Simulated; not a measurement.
**Single-point calculation, with input and output: GeH3Se (charge −1)**

System: GeH3Se, charge −1.
Method: RKS PBE0-D4/def2-TZVPPD.

The geometry comes from this level: PBE0-D4/def2-TZVPD.

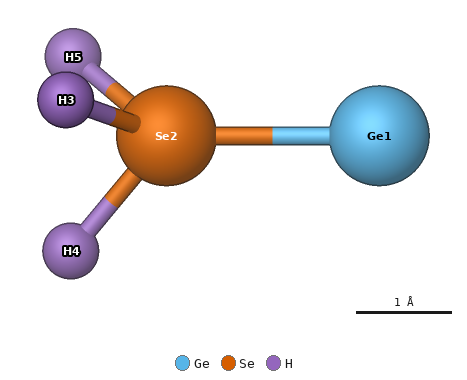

*The structure as given in the input (ball-and-stick view, seen on its broad side; atoms are numbered from 1 in the order of the input). Sticks mark near contacts.*

## Input file
```yaml
crystal:
  periodic: [false, false, false]
  atoms:
    - {symbol: Ge, position_ang: [-1.683218, -0.130516, 1.732003]}
    - {symbol: Se, position_ang: [-0.123586, -0.009585, 0.127166]}
    - {symbol: H, position_ang: [0.309521, 1.242144, -0.779515]}
    - {symbol: H, position_ang: [-0.011127, -0.830879, -1.247359]}
    - {symbol: H, position_ang: [1.456654, -0.275176, 0.220952]}
basis:
  gaussian: {orbitals: "def2-TZVPPD.json"}
total_charge: -1
hamiltonian: {xc: pbe0, dispersion: d4}
output: {orbitals: {seedname: orbitals}}
```

Run on 2 threads of AMD EPYC, 15 GiB of memory available, shared host.

Launch command:
```bash
dft run in.yaml --threads 2 --pin off --events-out ev --progress --plain --max-ram 4352MiB
```

## Output
```
Functional definition: PBE0
  name "PBE0"
  cite "Adamo & Barone, J. Chem. Phys. 110, 6158 (1999) doi:10.1063/1.478522"
  cite "Perdew, Burke & Ernzerhof, Phys. Rev. Lett. 77, 3865 (1996) doi:10.1103/PhysRevLett.77.3865"
  parent pbe
  parameter a = 0.25
  parameter kappa = 0.804
  parameter beta = 0.06672455060314922
  exchange = (1 - a)*pbe_x(kappa = kappa, mu = beta*pi^2/3) + a*exact_x
  correlation = pbe_c(beta = beta)
1056 factors; their error is unknown
mean field evaluation 1: about -121891.8877 eV, gradient 4.4e1 eV
mean field evaluation 2: about -121860.1801 eV, gradient 9.9e1 eV
mean field evaluation 4: about -121897.0819 eV, gradient 1.1e1 eV
mean field evaluation 8: about -121897.5286 eV, gradient 1.2e-1 eV
mean field evaluation 16: about -121898.0442 eV, gradient 8.2e-5 eV
mean field -121898.04417524 eV, -4479.6704979781 hartree, gradient 8.2e-5 eV, S^2 0.000000; 0 other end points of the search recorded, 0 dependent functions left out
reference -121898.04422698 eV, -4479.6704998796 hartree; 35, 35 occupied and 127, 127 virtual orbitals, 1056 factors
Total energy: -121898.14974447 eV, -4479.6743775758 hartree
```

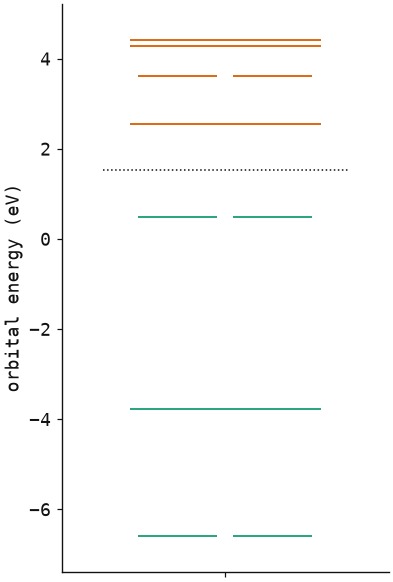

*Orbital energies near the frontier; the dotted line parts filled from empty levels, and levels within 0.02 eV of each other stand side by side.*

Highest filled 0.49 eV, lowest empty 2.54 eV, 2.05 eV apart.

## Summary

- outcome: converged
- total energy: −121898.1497 eV
- mean-field energy: −121898.0442 eV
- dispersion energy: −0.1055 eV
- SCF solution under orbital rotations: stable
- HOMO: 0.49 eV
- LUMO: 2.54 eV
- wall time: 2.1 s (CPU time 4 s)
- peak memory: 0.4 GiB

## Remarks

The highest filled orbital lies above zero: either the extra electron isn't bound at this level, or the self-interaction error of the functional lifts the level.
